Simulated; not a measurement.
CH3AlCl2: single-point calculation

CH3AlCl2, computed with RHF-CCSD(T), frozen core/def2-TZVPP.

The geometry comes from this level: PBE0-D4/def2-TZVP.

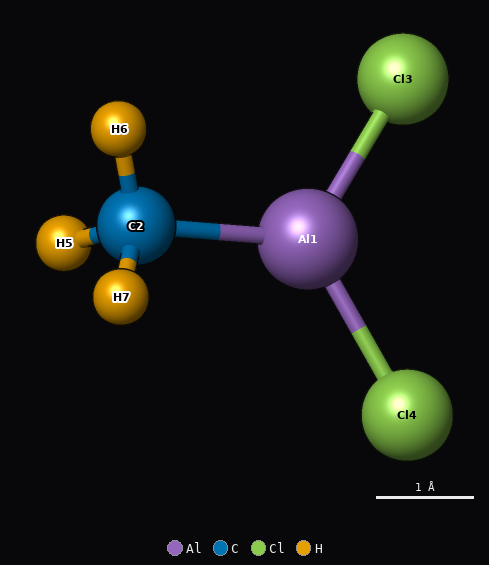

Fig. 1: The input geometry (ball-and-stick view, seen at a tilt; atoms are numbered from 1 in the order of the input). Sticks mark near contacts. Bond lengths as drawn: Al–C 1.93 Å, Al–Cl 2.09 Å and C–H 1.09 Å.

## Input file
```yaml
crystal:
  periodic: [false, false, false]
  atoms:
    - {symbol: Al, position_ang: [-0.368086, -0.773138, 0.508085]}
    - {symbol: C, position_ang: [-0.521689, 1.090264, 0.036375]}
    - {symbol: Cl, position_ang: [-1.302815, -2.271882, -0.609515]}
    - {symbol: Cl, position_ang: [0.720500, -1.398845, 2.179152]}
    - {symbol: H, position_ang: [-1.391896, 1.530273, 0.533690]}
    - {symbol: H, position_ang: [-0.659049, 1.218034, -1.039405]}
    - {symbol: H, position_ang: [0.357713, 1.654422, 0.354028]}
basis:
  gaussian: {orbitals: def2-TZVPP}
correlation: {method: ccsd_t}
```

Hardware: 4 threads of Arm Neoverse V1, 23 GiB of memory available, shared host.

Launched with:
```bash
dft run in.yaml --threads 4 --pin off --events-out ev --progress --plain --max-ram 9574MiB
```

## Output
```
Functional definition: HF
  name "HF"
  cite "Fock, Z. Phys. 61, 126 (1930) doi:10.1007/BF01340294"
  parent pbe
  exchange = exact_x
  correlation = 0
1161 factors; integrals over basis functions are off by at most 1.0e-3 eV
mean field evaluation 1: about -32671.7564 eV, gradient 2.8e1 eV
mean field evaluation 2: about -32671.8830 eV, gradient 2.8e1 eV
mean field evaluation 4: about -32673.9374 eV, gradient 2.2e0 eV
mean field evaluation 8: about -32673.9675 eV, gradient 1.3e-1 eV
mean field evaluation 16: about -32673.4404 eV, gradient 1.2e1 eV
mean field -32673.96755799 eV, -1200.7461605456 hartree, gradient 2.5e-6 eV, S^2 0.000000; 0 other end points of the search recorded, 0 dependent functions left out
16 core orbitals not correlated: weight in the atoms' cores, before any rotation towards them, 1.000 or more for the frozen orbitals, at most 0.000 for the correlated occupied ones
reference -32673.96755799 eV, -1200.7461605456 hartree; 12, 12 occupied and 171, 171 virtual orbitals, 1161 factors
second order -17.02313811 eV of doubles, -0.00000000 eV of singles
cycle   1  -17.94975172 eV  change   -9.3e-1 eV  update   7.4e-2
cycle   2  -18.31371195 eV  change   -3.6e-1 eV  update   2.1e-2
cycle   3  -18.36507004 eV  change   -5.1e-2 eV  update   8.7e-3
cycle   4  -18.36007483 eV  change    5.0e-3 eV  update   2.2e-3
cycle   5  -18.35935476 eV  change    7.2e-4 eV  update   7.7e-4
cycle   6  -18.35929997 eV  change    5.5e-5 eV  update   2.2e-4
cycle   7  -18.35925941 eV  change    4.1e-5 eV  update   7.0e-5
cycle   8  -18.35927466 eV  change   -1.5e-5 eV  update   2.4e-5
perturbative correction -0.74525729 eV, -0.0273877003 hartree
Total energy: -32693.07208994 eV, -1201.4482391451 hartree
```

## Summary

- outcome: converged
- total energy: −32693.0721 eV
- mean-field energy: −32673.9676 eV
- CCSD correlation: −18.3593 eV
- (T) correction: −0.7453 eV
- T1 diagnostic: 0.008
- SCF solution under orbital rotations: stable
- wall time: 31 s (CPU time 2 min)
- peak memory: 2.1 GiB
